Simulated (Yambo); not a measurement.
System: zincblende CdSe, space group F-43m (No. 216), 2 atoms in the primitive cell; cubic a = 6.141 Å. Starting point: PBE, PseudoDojo 0.4.1 SR PBE standard, no spin polarisation, no spin-orbit coupling, 4×4×4 k mesh, 1388 eV cutoff, fixed occupations (Yambo 5.3.0). Many-body step: HF with cutoff of exchange and Vxc 102 Ry.

In PBE the smallest gap over these k points is 0.55 eV, with direct gaps of 0.55 eV at Γ, 3.07 eV at L and 4.95 eV at X.

Question: What does HF give?

Answer: Over the k points that were corrected, the smallest gap goes from 0.55 eV in PBE (direct at Γ) to 7.95 eV in HF (direct at Γ), a change of +7.40 eV (+1348 %). Counted from the valence top, the lowest empty level moves by +7.40 eV at Γ, +7.79 eV at L and +7.82 eV at X; over the 8 points that were corrected the shifts run from +7.25 to +7.96 eV: a spread of 0.71 eV on a mean of 7.65 eV, so one scissor shift doesn't describe them. The top filled level also moves against the valence top, by −0.23 eV at X.

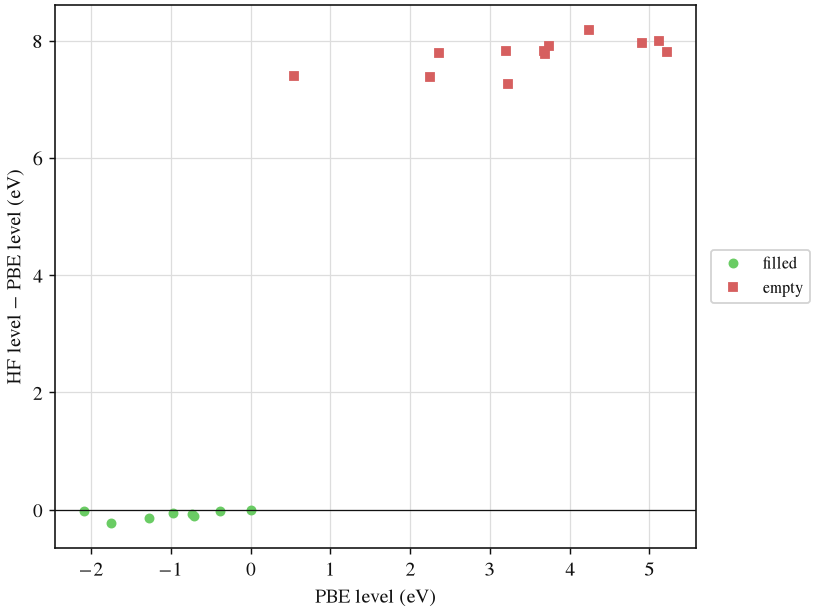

Change of each level from PBE to HF against its PBE energy, both sets counted from their own valence top.

| k point | PBE direct gap (eV) | HF direct gap (eV) |
| --- | --- | --- |
| Γ | 0.55 | 7.95 |
| L | 3.07 | 10.96 |
| X | 4.95 | 13.01 |

Hartree-Fock has no screening and overstates gaps by far. The k mesh is coarse (spacing up to 0.44 Å⁻¹), so the values aren't converged. The potentials hold a filled d shell without the s and p states of that shell, which can shift GW and Hartree-Fock gaps by tenths of an eV. Spin-orbit coupling is left out, which matters for Se. The usual form of CdSe is wurtzite, though both occur.

Cost: the Yambo run behind this (2 atoms in its input) took 13 s on one thread of Arm Neoverse V1. The host was shared with other jobs. The ground-state run before it isn't counted.
